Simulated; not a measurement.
# Fe (Im-3m): the volume at zero pressure

Aim: the volume at which the pressure of Fe (Im-3m) vanishes. The run doesn't test whether this is the element's stable form.

The COD entry's cell or inner coordinates are ideal or old and differ from later refinements, so a difference from it is no clean test against experiment.

Program: an electronic-structure code. Level of theory: DFT PBE, scalar-relativistic, plane waves, PAW. These are calculated values, not measurements.

## 1. The system as given

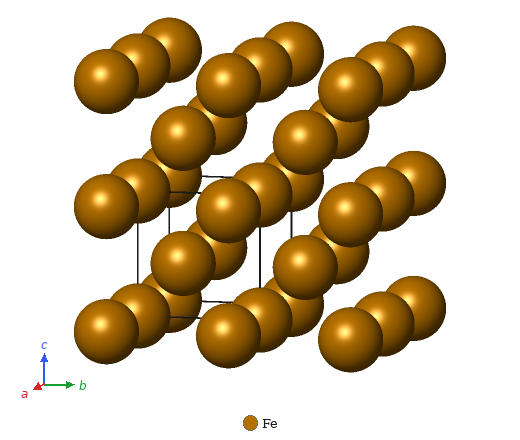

Start, viewed slightly off an axis; iron orange. 2×2×2 cells are drawn. Atoms on the faces are drawn again on the opposite ones. The cell drawn here is the conventional one.

Coordinates:

```cif
data_structure
_symmetry_space_group_name_H-M 'Im-3m'
_symmetry_Int_Tables_number 229
_cell_length_a 2.8860
_cell_length_b 2.8860
_cell_length_c 2.8860
_cell_angle_alpha 90.000
_cell_angle_beta 90.000
_cell_angle_gamma 90.000
_cell_volume 24.04
loop_
_atom_site_label
_atom_site_type_symbol
_atom_site_symmetry_multiplicity
_atom_site_Wyckoff_symbol
_atom_site_fract_x
_atom_site_fract_y
_atom_site_fract_z
_atom_site_occupancy
Fe1 Fe 2 a 0.00000 0.00000 0.00000 1
```

The moments start at Fe 2.50 μB.

## 2. First run, at the start cell

File input.yaml:

```yaml
crystal:
  lattice:
    - [-1.443, 1.443, 1.443]
    - [1.443, -1.443, 1.443]
    - [1.443, 1.443, -1.443]
  atoms:
    - { symbol: Fe, position: [0.0, 0.0, 0.0], spin: 2.5 }
basis:
  ecutwfc: 420
  ecutrho_ratio: 4
kpoints:
  mp_grid: { grid: [22, 22, 22] }
hamiltonian:
  xc: pbe
scf:
  occupations: { method: gaussian, width: 0.05 }
output:
  forces: true
  stress: true
  eigenvalues: true
  populations: true
magnetization:
  spin_polarized: true
```

Command:

```console
$ dft run input.yaml --threads 1 --pin off --max-ram 2560MiB --backend cpu --events-out ev --progress --plain --runs-dir out
```

The program printed, shortened:

```text
Warning: RAYON_NUM_THREADS=1 ignored (pool sized by the plan → 1); use --threads N
[...]
Pseudopotentials: kind: paw
Pseudopotential: Fe, paw, valence charge 16, recommended cutoff 420 eV (normal), Fe.paw
Functional definition: PBE
[...]
Crystal: 1 atoms, lattice volume = 12.019 Å³
Basis set: ecut = 420 eV, 225 PW (Γ), exchange–correlation on 36×36×36 points (8 copies of the dense FFT grid, shifted against one another)
Bands: 14, of which v1, the nominal top of the filled ones, is band 8 counted from 1 (7 counted from 0)
Symmetry: 48 space group operations
Space group: Im-3m (ITA 229), of the structure as read, at distance tolerance 2.3e-5 Å
Magnetic group: BNS 229.140 (UNI 1642), of the structure as read, at distance tolerance 2.3e-5 Å
k-points: 328 of 10648
[...]
Starting moments: Σ|m| = 2.5 μB on 1 of 1 site
[...]
SCF iter   1: F=—  HF=-4480.515981 eV  |F-HF|=—  |Δ(HF+E_count)|=         —  Δρ=7.15e-2 (↑7.05e-2 ↓7.15e-2)  dr2=1.44e0  dr2_m=6.76e-2  M=2.157 μB ∫|m|=2.196 μB  β_m=0.30  ethr=3.10e-3  ⟨swp⟩=4.6  Hψ=43737  notcnv=0
[...]
SCF iter  11: F=-4480.463678 eV  HF=-4480.463678 eV  |F-HF|=5.54e-10  |Δ(HF+E_count)|=  3.34e-10  Δρ=2.15e-6 (↑2.15e-6 ↓7.37e-7)  dr2=6.90e-10  dr2_m=7.20e-11  M=2.261 μB ∫|m|=2.391 μB  ethr=6.57e-11  ⟨swp⟩=5.3  Hψ=34544  notcnv=0
[...]
SCF converged after 11 iterations
Magnetization: 2.2608 μB (9.1304 up, 6.8696 down)
Absolute magnetization: 2.3908 μB (∫|ρ↑−ρ↓|, with the PAW one-centre terms)
Spin contamination: 0.0420 ħ² per cell (⟨S²⟩ above its minimum at these occupations)
Per-site moments (μB) at R_I (Å): [(2.3164754650187627, 1.0309815925702797)]
Free energy (F): -4480.463678 eV
[...]
E sigma→0 (E₀):  -4480.462951 eV
Entropy (-TS):   -0.001455 eV (-1.455 meV/atom)
Fermi energy:    17.249397 eV
[...]
--- Forces (eV/Å), atoms counted from 1 ---
  atom   1  Fe    -0.00000000     0.00000000    -0.00000000
[...]
--- Stress (GPa, compression-positive) ---
       -9.600496       0.000000       0.000000
        0.000000      -9.600496       0.000000
       -0.000000      -0.000000      -9.600496
  P = ⅓ Tr σ = -9.6005 GPa (-96.005 kbar)
--- Band table (eV; the first three rows and the last of 656) ---
  k-point 0 ↑: bands = ["-70.7491", "-36.5854", "-36.5854", "-36.5854", "9.0836", "15.0787", "15.0787", "15.0787", "16.1931", "16.1931", "41.1614", "41.1614", "41.1614", "46.2445"]
[...]
--- Löwdin populations: 1 site ---
  site symbol       q [e]    m [muB]
     0     Fe     15.7756     2.3349
  spilling = 0.014023 (of n_electrons = 16.000000)
```

It took 14 s on 1 thread of Intel Xeon at 2.70GHz, shared host; peak memory 0.4 GiB.

Result: volume 12.019 Å³/atom, pressure -9.60 GPa, metallic, moments in the atoms' spheres Fe 2.32 μB.

## 3. Next volume, run 2

Edit input.yaml of step 2 so:

```diff
@@ -2,7 +2,7 @@
   lattice:
-    - [-1.443, 1.443, 1.443]
-    - [1.443, -1.443, 1.443]
-    - [1.443, 1.443, -1.443]
+    - [-1.411533217, 1.411533217, 1.411533217]
+    - [1.411533217, -1.411533217, 1.411533217]
+    - [1.411533217, 1.411533217, -1.411533217]
   atoms:
-    - { symbol: Fe, position: [0.0, 0.0, 0.0], spin: 2.5 }
+    - { symbol: Fe, position: [0.0, 0.0, 0.0], spin: 2.55 }
 basis:
```

Command:

```console
$ dft run input.yaml --threads 1 --pin off --max-ram 2560MiB --backend cpu --events-out ev --progress --plain --runs-dir out
```

The program printed, shortened:

```text
Warning: RAYON_NUM_THREADS=1 ignored (pool sized by the plan → 1); use --threads N
[...]
[... 3 set-up lines as earlier in the session ...]
[...]
Crystal: 1 atoms, lattice volume = 11.250 Å³
Basis set: ecut = 420 eV, 225 PW (Γ), exchange–correlation on 36×36×36 points (8 copies of the dense FFT grid, shifted against one another)
Bands: 14, of which v1, the nominal top of the filled ones, is band 8 counted from 1 (7 counted from 0)
[... 1 set-up line as earlier in the session ...]
Space group: Im-3m (ITA 229), of the structure as read, at distance tolerance 2.2e-5 Å
Magnetic group: BNS 229.140 (UNI 1642), of the structure as read, at distance tolerance 2.2e-5 Å
k-points: 328 of 10648
[...]
Starting moments: Σ|m| = 2.55 μB on 1 of 1 site
[...]
Absolute magnetization: 2.2621 μB (∫|ρ↑−ρ↓|, with the PAW one-centre terms)
Spin contamination: 0.0355 ħ² per cell (⟨S²⟩ above its minimum at these occupations)
Per-site moments (μB) at R_I (Å): [(2.194364852603921, 1.0084994899712474)]
Free energy (F): -4480.485371 eV
[...]
E sigma→0 (E₀):  -4480.484885 eV
Entropy (-TS):   -0.000972 eV (-0.972 meV/atom)
Fermi energy:    18.753846 eV
[...]
--- Forces (eV/Å), atoms counted from 1 ---
  atom   1  Fe    -0.00000000     0.00000000    -0.00000000
[...]
--- Stress (GPa, compression-positive) ---
        1.664220      -0.000000       0.000000
       -0.000000       1.664220      -0.000000
       -0.000000      -0.000000       1.664220
  P = ⅓ Tr σ = 1.6642 GPa (16.642 kbar)
--- Band table (eV; the first three rows and the last of 656) ---
  k-point 0 ↑: bands = ["-69.3265", "-35.1114", "-35.1114", "-35.1114", "10.1714", "16.4482", "16.4482", "16.4482", "17.6777", "17.6777", "43.2066", "43.2066", "43.2066", "48.7470"]
[...]
--- Löwdin populations: 1 site ---
  site symbol       q [e]    m [muB]
     0     Fe     15.7795     2.2177
  spilling = 0.013779 (of n_electrons = 16.000000)
```

Run time: 11 s. Hardware: 1 thread of Intel Xeon at 2.70GHz, shared host; peak memory 0.4 GiB.

In short: volume 11.250 Å³/atom, pressure 1.66 GPa, metallic, moments in the atoms' spheres Fe 2.19 μB.

## 4. Next volume, run 3

File input.yaml:

```yaml
crystal:
  lattice:
    - [-1.4155932729, 1.4155932729, 1.4155932729]
    - [1.4155932729, -1.4155932729, 1.4155932729]
    - [1.4155932729, 1.4155932729, -1.4155932729]
  atoms:
    - { symbol: Fe, position: [0.0, 0.0, 0.0], spin: 2.41 }
basis:
  ecutwfc: 420
  ecutrho_ratio: 4
kpoints:
  mp_grid: { grid: [22, 22, 22] }
hamiltonian:
  xc: pbe
scf:
  occupations: { method: gaussian, width: 0.05 }
output:
  forces: true
  stress: true
  eigenvalues: true
  populations: true
magnetization:
  spin_polarized: true
```

Command:

```console
$ dft run input.yaml --threads 1 --pin off --max-ram 2560MiB --backend cpu --events-out ev --progress --plain --runs-dir out
```

The program printed, shortened:

```text
Warning: RAYON_NUM_THREADS=1 ignored (pool sized by the plan → 1); use --threads N
[...]
[... 3 set-up lines as earlier in the session ...]
[...]
Crystal: 1 atoms, lattice volume = 11.347 Å³
Basis set: ecut = 420 eV, 225 PW (Γ), exchange–correlation on 36×36×36 points (8 copies of the dense FFT grid, shifted against one another)
Bands: 14, of which v1, the nominal top of the filled ones, is band 8 counted from 1 (7 counted from 0)
[... 2 set-up lines as earlier in the session ...]
Magnetic group: BNS 229.140 (UNI 1642), of the structure as read, at distance tolerance 2.2e-5 Å
k-points: 328 of 10648
[...]
Starting moments: Σ|m| = 2.41 μB on 1 of 1 site
[...]
Absolute magnetization: 2.2732 μB (∫|ρ↑−ρ↓|, with the PAW one-centre terms)
Spin contamination: 0.0362 ħ² per cell (⟨S²⟩ above its minimum at these occupations)
Per-site moments (μB) at R_I (Å): [(2.2047624741197738, 1.0114002820001502)]
Free energy (F): -4480.485827 eV
[...]
E sigma→0 (E₀):  -4480.485332 eV
Entropy (-TS):   -0.000990 eV (-0.990 meV/atom)
Fermi energy:    18.551290 eV
[...]
--- Forces (eV/Å), atoms counted from 1 ---
  atom   1  Fe    -0.00000000    -0.00000000     0.00000000
[...]
--- Stress (GPa, compression-positive) ---
       -0.144204      -0.000000      -0.000000
       -0.000000      -0.144204       0.000000
        0.000000      -0.000000      -0.144204
  P = ⅓ Tr σ = -0.1442 GPa (-1.442 kbar)
--- Band table (eV; the first three rows and the last of 656) ---
  k-point 0 ↑: bands = ["-69.5160", "-35.3082", "-35.3082", "-35.3082", "10.0250", "16.2668", "16.2668", "16.2668", "17.4785", "17.4785", "42.9352", "42.9352", "42.9352", "48.4133"]
[...]
--- Löwdin populations: 1 site ---
  site symbol       q [e]    m [muB]
     0     Fe     15.7789     2.2274
  spilling = 0.013816 (of n_electrons = 16.000000)
```

It took 12 s on 1 thread of Intel Xeon at 2.70GHz, shared host; peak memory 0.4 GiB.

This gives: volume 11.347 Å³/atom, pressure -0.14 GPa, metallic, moments in the atoms' spheres Fe 2.20 μB.

## 5. The runs together

```tsv
run	functional	volume (Å³/atom)	pressure (GPa)	energy from the first of its functional (meV/atom)	k mesh
1	PBE	12.019	-9.60	0.0	22×22×22
2	PBE	11.250	1.66	-21.9	22×22×22
3	PBE	11.347	-0.14	-22.4	22×22×22
```

## 6. Results

| quantity | value |
| --- | --- |
| volume | 11.347 Å³/atom |
| pressure | -0.14 GPa |
| conventional cell | a = 2.831 Å, b = 2.831 Å, c = 2.831 Å, α = 90.00°, β = 90.00°, γ = 90.00° |
| gap on the mesh | none (metal) |
| moments in the spheres | Fe 2.20 μB |

In words: The volume went from 12.02 to 11.35 Å³/atom (-5.6 %), where 0.14 GPa is left. Only the order of the starting moments is followed; others weren't tried in this session.
